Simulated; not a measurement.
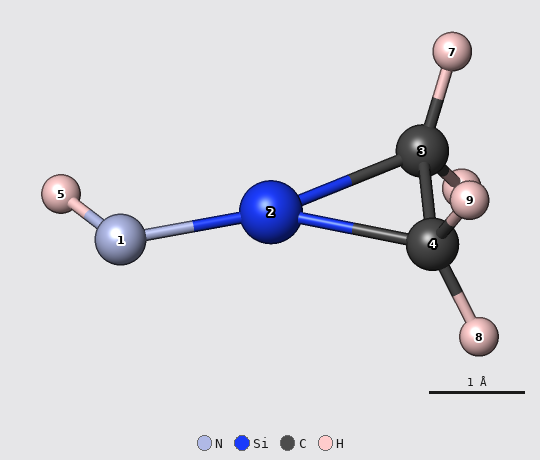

The starting structure (ball-and-stick view, seen at a tilt; atoms are numbered from 1 in the order of the input). Bond lengths as drawn: C–C 1.61 Å, C–H 1.11 Å, C–Si 1.83 to 1.85 Å, H–N 1.03 Å and N–Si 1.63 Å.

**Run report: C2H5NSi, geometry relaxation**

C2H5NSi, computed with RKS PBE0-D4/def2-TZVP.

Figures and captions count atoms from 1; the log counts them from 0 in places.

The input
```yaml
crystal:
  periodic: [false, false, false]
  atoms:
    - {symbol: N, position_ang: [-1.117450, 1.081534, -1.941762]}
    - {symbol: Si, position_ang: [-0.350851, 0.407818, -0.676253]}
    - {symbol: C, position_ang: [0.895490, 0.059130, 0.647325]}
    - {symbol: C, position_ang: [-0.388421, -0.914470, 0.588848]}
    - {symbol: H, position_ang: [-0.637074, 1.897141, -2.353950]}
    - {symbol: H, position_ang: [1.867334, -0.410943, 0.408066]}
    - {symbol: H, position_ang: [0.971992, 0.701673, 1.543962]}
    - {symbol: H, position_ang: [-0.173642, -1.966360, 0.324230]}
    - {symbol: H, position_ang: [-1.067379, -0.855524, 1.459535]}
basis:
  gaussian: {orbitals: def2-TZVP}
hamiltonian: {xc: pbe0, dispersion: d4}
relax: {f_tol: 0.005, max_steps: 200}
```

Hardware: 2 threads of Arm Neoverse V2, 23 GiB of memory available, shared host.

Launched with:
```bash
dft run in.yaml --threads 2 --pin off --events-out ev --progress --plain --max-ram 4352MiB
```

The program's output
```
Functional definition: PBE0
  name "PBE0"
  cite "Adamo & Barone, J. Chem. Phys. 110, 6158 (1999) doi:10.1063/1.478522"
  cite "Perdew, Burke & Ernzerhof, Phys. Rev. Lett. 77, 3865 (1996) doi:10.1103/PhysRevLett.77.3865"
  parent pbe
  parameter a = 0.25
  parameter kappa = 0.804
  parameter beta = 0.06672455060314922
  exchange = (1 - a)*pbe_x(kappa = kappa, mu = beta*pi^2/3) + a*exact_x
  correlation = pbe_c(beta = beta)
1003 factors; their error is unknown
mean field evaluation 1: about -11500.6645 eV, gradient 8.1e1 eV
mean field evaluation 2: about -11471.3919 eV, gradient 1.2e2 eV
mean field evaluation 4: about -11514.6603 eV, gradient 8.3e0 eV
mean field evaluation 8: about -11514.8305 eV, gradient 1.5e-1 eV
mean field evaluation 16: about -11514.8539 eV, gradient 4.3e-4 eV
mean field -11514.85388933 eV, -423.1630753847 hartree, gradient 1.9e-5 eV, S^2 0.000000; 0 other end points of the search recorded, 0 dependent functions left out
the calculation of the forces begins
reference -11514.85391760 eV, -423.1630764234 hartree; 19, 19 occupied and 141, 141 virtual orbitals, 1003 factors
relax step   1: F+E_penalty+E_count = -11514.99715355 eV  Δ(F+E_penalty+E_count) = +0.000e0 eV  max|allowed force component| = 8.968e-1 eV/Å  Δτ_max = 0.0000 Å  (30 SCF iters, accepted)
these checks for a lower state are left out or cut short: starts, cluster_reference, orbital_swaps, neighbouring_geometries, increment
1003 factors; their error is unknown
mean field -11514.90694486 eV, -423.1650251395 hartree, gradient 1.6e-5 eV, S^2 0.000000; 0 other end points of the search recorded, 0 dependent functions left out
the calculation of the forces begins
reference -11514.90697309 eV, -423.1650261769 hartree; 19, 19 occupied and 141, 141 virtual orbitals, 1003 factors
relax step   2: F+E_penalty+E_count = -11515.05089451 eV  Δ(F+E_penalty+E_count) = -5.374e-2 eV  max|allowed force component| = 4.968e-1 eV/Å  Δτ_max = 0.0294 Å  (33 SCF iters, accepted)
these checks for a lower state are left out or cut short: starts, cluster_reference, orbital_swaps, neighbouring_geometries, increment
1003 factors; their error is unknown
mean field evaluation 32: about -11514.9200 eV, gradient 1.5e-5 eV
mean field -11514.91997072 eV, -423.1655038309 hartree, gradient 1.5e-5 eV, S^2 0.000000; 0 other end points of the search recorded, 0 dependent functions left out
the calculation of the forces begins
reference -11514.91999893 eV, -423.1655048677 hartree; 19, 19 occupied and 141, 141 virtual orbitals, 1003 factors
relax step   3: F+E_penalty+E_count = -11515.06461501 eV  Δ(F+E_penalty+E_count) = -1.372e-2 eV  max|allowed force component| = 1.358e-1 eV/Å  Δτ_max = 0.0271 Å  (33 SCF iters, accepted)
these checks for a lower state are left out or cut short: starts, cluster_reference, orbital_swaps, neighbouring_geometries, increment
1003 factors; their error is unknown
mean field -11514.92029447 eV, -423.1655157284 hartree, gradient 1.4e-5 eV, S^2 0.000000; 0 other end points of the search recorded, 0 dependent functions left out
the calculation of the forces begins
reference -11514.92032274 eV, -423.1655167675 hartree; 19, 19 occupied and 141, 141 virtual orbitals, 1003 factors
relax step   4: F+E_penalty+E_count = -11515.06496618 eV  Δ(F+E_penalty+E_count) = -3.512e-4 eV  max|allowed force component| = 1.800e-1 eV/Å  Δτ_max = 0.0331 Å  (33 SCF iters, accepted)
these checks for a lower state are left out or cut short: starts, cluster_reference, orbital_swaps, neighbouring_geometries, increment
1003 factors; their error is unknown
mean field -11514.92338594 eV, -423.1656293380 hartree, gradient 1.4e-5 eV, S^2 0.000000; 0 other end points of the search recorded, 0 dependent functions left out
the calculation of the forces begins
reference -11514.92341419 eV, -423.1656303759 hartree; 19, 19 occupied and 141, 141 virtual orbitals, 1003 factors
relax step   5: F+E_penalty+E_count = -11515.06803389 eV  Δ(F+E_penalty+E_count) = -3.068e-3 eV  max|allowed force component| = 4.280e-2 eV/Å  Δτ_max = 0.0239 Å  (33 SCF iters, accepted)
these checks for a lower state are left out or cut short: starts, cluster_reference, orbital_swaps, neighbouring_geometries, increment
1003 factors; their error is unknown
mean field -11514.92376292 eV, -423.1656431916 hartree, gradient 1.4e-5 eV, S^2 0.000000; 0 other end points of the search recorded, 0 dependent functions left out
the calculation of the forces begins
reference -11514.92379116 eV, -423.1656442296 hartree; 19, 19 occupied and 141, 141 virtual orbitals, 1003 factors
relax step   6: F+E_penalty+E_count = -11515.06841785 eV  Δ(F+E_penalty+E_count) = -3.840e-4 eV  max|allowed force component| = 3.536e-2 eV/Å  Δτ_max = 0.0063 Å  (34 SCF iters, accepted)
these checks for a lower state are left out or cut short: starts, cluster_reference, orbital_swaps, neighbouring_geometries, increment
1003 factors; their error is unknown
mean field -11514.92410006 eV, -423.1656555814 hartree, gradient 1.4e-5 eV, S^2 0.000000; 0 other end points of the search recorded, 0 dependent functions left out
the calculation of the forces begins
reference -11514.92412831 eV, -423.1656566195 hartree; 19, 19 occupied and 141, 141 virtual orbitals, 1003 factors
relax step   7: F+E_penalty+E_count = -11515.06876901 eV  Δ(F+E_penalty+E_count) = -3.512e-4 eV  max|allowed force component| = 8.213e-3 eV/Å  Δτ_max = 0.0172 Å  (33 SCF iters, accepted)
these checks for a lower state are left out or cut short: starts, cluster_reference, orbital_swaps, neighbouring_geometries, increment
1003 factors; their error is unknown
mean field evaluation 64: about -11514.9237 eV, gradient 3.8e-1 eV
mean field -11514.92394759 eV, -423.1656499780 hartree, gradient 1.4e-5 eV, S^2 0.000000; 0 other end points of the search recorded, 0 dependent functions left out
the calculation of the forces begins
reference -11514.92397584 eV, -423.1656510162 hartree; 19, 19 occupied and 141, 141 virtual orbitals, 1003 factors
relax step   8: F+E_penalty+E_count = -11515.06861968 eV  Δ(F+E_penalty+E_count) = +1.493e-4 eV  max|allowed force component| = 3.169e-2 eV/Å  Δτ_max = 0.0086 Å  (34 SCF iters, rejected (line search))
these checks for a lower state are left out or cut short: starts, cluster_reference, orbital_swaps, neighbouring_geometries, increment
1003 factors; their error is unknown
mean field -11514.92410206 eV, -423.1656556548 hartree, gradient 1.4e-5 eV, S^2 0.000000; 0 other end points of the search recorded, 0 dependent functions left out
the calculation of the forces begins
reference -11514.92413031 eV, -423.1656566930 hartree; 19, 19 occupied and 141, 141 virtual orbitals, 1003 factors
relax step   9: F+E_penalty+E_count = -11515.06877669 eV  Δ(F+E_penalty+E_count) = -7.686e-6 eV  max|allowed force component| = 5.165e-3 eV/Å  Δτ_max = 0.0017 Å  (35 SCF iters, accepted)
these checks for a lower state are left out or cut short: starts, cluster_reference, orbital_swaps, neighbouring_geometries, increment
1003 factors; their error is unknown
mean field -11514.92410570 eV, -423.1656557885 hartree, gradient 1.4e-5 eV, S^2 0.000000; 0 other end points of the search recorded, 0 dependent functions left out
the calculation of the forces begins
reference -11514.92413395 eV, -423.1656568267 hartree; 19, 19 occupied and 141, 141 virtual orbitals, 1003 factors
relax step  10: F+E_penalty+E_count = -11515.06877845 eV  Δ(F+E_penalty+E_count) = -1.760e-6 eV  max|allowed force component| = 1.754e-3 eV/Å  Δτ_max = 0.0007 Å  (34 SCF iters, accepted)
1003 factors; their error is unknown
mean field evaluation 96: about -11514.9021 eV, gradient 1.3e-1 eV
```

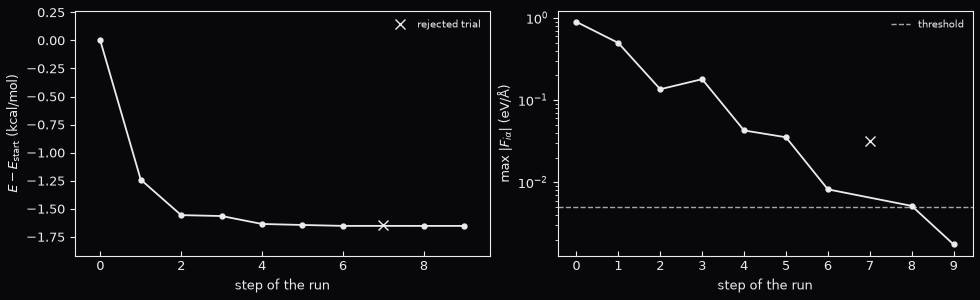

Progress of the relaxation, step by step (the first geometry is step 0 here and step 1 in the log).

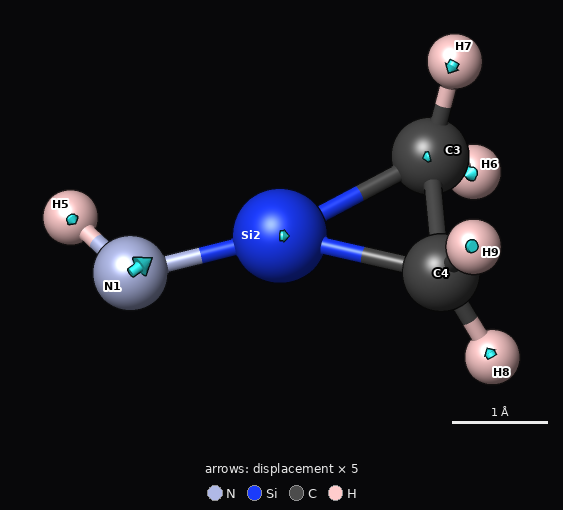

The starting structure with the displacements as teal arrows, magnified 5 times (ball-and-stick view, seen at a tilt). The two geometries are laid on each other by the best rigid fit. The energy falls by 1.65 kcal/mol in 9 geometry steps. Largest force component: 0.9 eV/Å at the start, 0.0018 eV/Å at the end. The line search rejected the trial step at point 7 (counted from 0) and went back. N1 moves most after the best rigid fit: 0.062 Å. By element the largest moves are N 0.062 Å, H 0.031 Å, Si 0.022 Å, C 0.018 Å. Among the contacts that change: N1–Si2 1.626 → 1.590 Å, Si2–C3 1.851 → 1.817 Å, Si2–C4 1.830 → 1.802 Å, N1–H5 1.032 → 1.013 Å. Among the angles that change: Si2–N1–H5 114.8° → 119.6°. (Atoms are counted from 1 in the order of the input.)

```
mean field -11514.92410570 eV, -423.1656557885 hartree, gradient 1.4e-5 eV, S^2 0.000000; 1 other end points of the search recorded, 0 dependent functions left out
the calculation of the forces begins
reference -11514.92413395 eV, -423.1656568267 hartree; 19, 19 occupied and 141, 141 virtual orbitals, 1003 factors
Total energy: -11515.06880671 eV, -423.1709734524 hartree
Atom 0 at    -1.072593     1.077504    -1.898926 Å, force     0.000308    -0.000257     0.000389 eV/Å
Atom 1 at    -0.346879     0.394346    -0.659583 Å, force     0.000990     0.000501    -0.000117 eV/Å
Atom 2 at     0.886603     0.066227     0.633536 Å, force    -0.001754    -0.000261    -0.001138 eV/Å
Atom 3 at    -0.392170    -0.910646     0.581557 Å, force     0.000132     0.000180     0.001093 eV/Å
Atom 4 at    -0.647684     1.879404    -2.348003 Å, force     0.000051    -0.000285     0.000037 eV/Å
Atom 5 at     1.837718    -0.406068     0.401279 Å, force    -0.000126     0.000458     0.000119 eV/Å
Atom 6 at     0.955315     0.689769     1.521281 Å, force     0.000349    -0.000335    -0.000098 eV/Å
Atom 7 at    -0.169156    -1.943054     0.325302 Å, force     0.000075     0.000276    -0.000580 eV/Å
Atom 8 at    -1.051155    -0.847483     1.443558 Å, force    -0.000027    -0.000277     0.000295 eV/Å
Dipole moment:     0.422129    -0.089947     0.420513 e Å
```

Trajectory as extended XYZ (Å, eV, eV/Å), 10 frames, from step=1 to step=10
```
9
Properties=species:S:1:pos:R:3:forces:R:3 step=1 energy=-11514.99715
N    -1.1175    1.0815   -1.9418    0.8968   0.0729   0.6522
Si   -0.3509    0.4078   -0.6763   -0.2336  -0.0734  -0.1121
C     0.8955    0.0591    0.6473    0.1161   0.1570  -0.0610
C    -0.3884   -0.9145    0.5888   -0.1461  -0.1001  -0.0230
H    -0.6371    1.8971   -2.3540   -0.3066  -0.5192   0.2527
H     1.8673   -0.4109    0.4081   -0.5538   0.2333   0.1146
H     0.9720    0.7017    1.5440   -0.0776  -0.3597  -0.4883
H    -0.1736   -1.9664    0.3242   -0.0840   0.5900   0.1357
H    -1.0674   -0.8555    1.4595    0.3890  -0.0009  -0.4707
9
Properties=species:S:1:pos:R:3:forces:R:3 step=2 energy=-11515.05090
N    -1.1069    1.0775   -1.9235    0.4968  -0.0446   0.4248
Si   -0.3517    0.4037   -0.6698   -0.1637  -0.1079  -0.0288
C     0.8885    0.0623    0.6394   -0.0341   0.1060  -0.1289
C    -0.3894   -0.9105    0.5842   -0.0475   0.0466  -0.0806
H    -0.6256    1.8784   -2.3345   -0.1465  -0.1437   0.0351
H     1.8463   -0.4059    0.4021   -0.1587   0.0663   0.0289
H     0.9605    0.6931    1.5280   -0.0246  -0.0981  -0.1421
H    -0.1684   -1.9482    0.3251   -0.0297   0.1715   0.0299
H    -1.0534   -0.8502    1.4491    0.1080   0.0039  -0.1383
9
Properties=species:S:1:pos:R:3:forces:R:3 step=3 energy=-11515.06461
N    -1.0881    1.0658   -1.9079    0.1358   0.0753   0.0614
Si   -0.3495    0.3927   -0.6637   -0.0988  -0.0732   0.0034
C     0.8835    0.0660    0.6307    0.0265   0.0555  -0.0348
C    -0.3911   -0.9089    0.5811   -0.0246  -0.0150  -0.0126
H    -0.6220    1.8726   -2.3113   -0.0690   0.0008  -0.0803
H     1.8357   -0.4003    0.3941    0.0209  -0.0172   0.0060
H     0.9531    0.6976    1.5117    0.0030  -0.0005   0.0290
H    -0.1707   -1.9408    0.3235    0.0163  -0.0243   0.0072
H    -1.0507   -0.8447    1.4417   -0.0101  -0.0014   0.0207
9
Properties=species:S:1:pos:R:3:forces:R:3 step=4 energy=-11515.06497
N    -1.0692    1.0923   -1.9018   -0.1148  -0.1800   0.0594
Si   -0.3688    0.3813   -0.6638    0.1063   0.0750  -0.0029
C     0.8757    0.0692    0.6203   -0.0215   0.0093   0.0421
C    -0.3966   -0.9182    0.5851    0.0697  -0.0014   0.0078
H    -0.6169    1.8844   -2.3345    0.0516   0.1175  -0.0533
H     1.8288   -0.3969    0.3834   -0.0122  -0.0126   0.0012
H     0.9453    0.6916    1.5088    0.0094   0.0171  -0.0116
H    -0.1541   -1.9498    0.3481   -0.0511  -0.0343  -0.0536
H    -1.0443   -0.8538    1.4544   -0.0373   0.0093   0.0109
9
Properties=species:S:1:pos:R:3:forces:R:3 step=5 energy=-11515.06803
N    -1.0758    1.0790   -1.9023    0.0201  -0.0141   0.0268
Si   -0.3566    0.3869   -0.6617    0.0154   0.0370  -0.0205
C     0.8829    0.0703    0.6277   -0.0009  -0.0428   0.0053
C    -0.3903   -0.9141    0.5845   -0.0389  -0.0004  -0.0069
H    -0.6288    1.8804   -2.3326   -0.0217  -0.0054  -0.0118
H     1.8339   -0.4016    0.3949    0.0088   0.0094  -0.0041
H     0.9527    0.6967    1.5132   -0.0037  -0.0023   0.0035
H    -0.1690   -1.9475    0.3296    0.0197   0.0153   0.0048
H    -1.0490   -0.8502    1.4467    0.0012   0.0032   0.0030
9
Properties=species:S:1:pos:R:3:forces:R:3 step=6 energy=-11515.06842
N    -1.0767    1.0769   -1.9018    0.0354   0.0181   0.0095
Si   -0.3523    0.3902   -0.6615   -0.0039   0.0084  -0.0039
C     0.8842    0.0676    0.6298   -0.0044   0.0046   0.0098
C    -0.3921   -0.9119    0.5831   -0.0033  -0.0157  -0.0109
H    -0.6341    1.8792   -2.3356   -0.0286  -0.0173  -0.0075
H     1.8361   -0.4020    0.3954   -0.0013  -0.0062   0.0024
H     0.9533    0.6919    1.5168    0.0038   0.0057  -0.0008
H    -0.1669   -1.9444    0.3289   -0.0061   0.0033   0.0022
H    -1.0514   -0.8475    1.4449    0.0084  -0.0010  -0.0007
9
Properties=species:S:1:pos:R:3:forces:R:3 step=7 energy=-11515.06877
N    -1.0732    1.0784   -1.8985    0.0064  -0.0044   0.0037
Si   -0.3473    0.3942   -0.6596   -0.0044   0.0012  -0.0082
C     0.8861    0.0661    0.6334    0.0040   0.0033  -0.0019
C    -0.3920   -0.9111    0.5816   -0.0048   0.0013   0.0039
H    -0.6462    1.8791   -2.3478   -0.0029  -0.0004   0.0025
H     1.8374   -0.4057    0.4006    0.0012  -0.0004   0.0010
H     0.9550    0.6902    1.5206    0.0005  -0.0013   0.0023
H    -0.1686   -1.9436    0.3261   -0.0012   0.0017  -0.0021
H    -1.0511   -0.8476    1.4436    0.0012  -0.0011  -0.0012
9
Properties=species:S:1:pos:R:3:forces:R:3 step=8 energy=-11515.06862 accepted=F
N    -1.0690    1.0738   -1.9034   -0.0187  -0.0116   0.0317
Si   -0.3462    0.3931   -0.6607   -0.0028   0.0011  -0.0077
C     0.8865    0.0657    0.6330   -0.0028   0.0101   0.0054
C    -0.3922   -0.9108    0.5818    0.0036  -0.0081  -0.0068
H    -0.6509    1.8840   -2.3426    0.0194   0.0099  -0.0229
H     1.8375   -0.4068    0.4012    0.0015  -0.0002  -0.0014
H     0.9554    0.6907    1.5198    0.0014  -0.0031   0.0026
H    -0.1693   -1.9437    0.3274    0.0000   0.0013   0.0010
H    -1.0516   -0.8460    1.4434   -0.0017   0.0005  -0.0017
9
Properties=species:S:1:pos:R:3:forces:R:3 step=9 energy=-11515.06878
N    -1.0726    1.0775   -1.8989   -0.0012   0.0013  -0.0033
Si   -0.3467    0.3943   -0.6598    0.0000  -0.0011   0.0052
C     0.8866    0.0663    0.6334    0.0008  -0.0011   0.0027
C    -0.3920   -0.9106    0.5816   -0.0030  -0.0006  -0.0020
H    -0.6478    1.8793   -2.3482    0.0001   0.0000  -0.0001
H     1.8377   -0.4058    0.4012    0.0006  -0.0004  -0.0002
H     0.9552    0.6892    1.5217    0.0009   0.0019  -0.0015
H    -0.1693   -1.9430    0.3253    0.0010  -0.0002  -0.0002
H    -1.0511   -0.8473    1.4436    0.0009   0.0001  -0.0006
9
Properties=species:S:1:pos:R:3:forces:R:3 step=10 energy=-11515.06878
N    -1.0726    1.0775   -1.8989    0.0003  -0.0003   0.0004
Si   -0.3469    0.3943   -0.6596    0.0010   0.0005  -0.0001
C     0.8866    0.0662    0.6335   -0.0018  -0.0003  -0.0011
C    -0.3922   -0.9106    0.5816    0.0001   0.0002   0.0011
H    -0.6477    1.8794   -2.3480    0.0001  -0.0003   0.0000
H     1.8377   -0.4061    0.4013   -0.0001   0.0005   0.0001
H     0.9553    0.6898    1.5213    0.0003  -0.0003  -0.0001
H    -0.1692   -1.9431    0.3253    0.0001   0.0003  -0.0006
H    -1.0512   -0.8475    1.4436    0.0000  -0.0003   0.0003
```

Summary

- outcome: converged
- total energy: −11515.0688 eV
- mean-field energy: −11514.9241 eV
- dispersion energy: −0.1447 eV
- SCF solution under orbital rotations: stable
- largest force (length of the vector) at the end: 0.002 eV/Å
- dipole moment: 2.89 D
- wall time: 29 s (CPU time 55 s)
- peak memory: 0.32 GiB
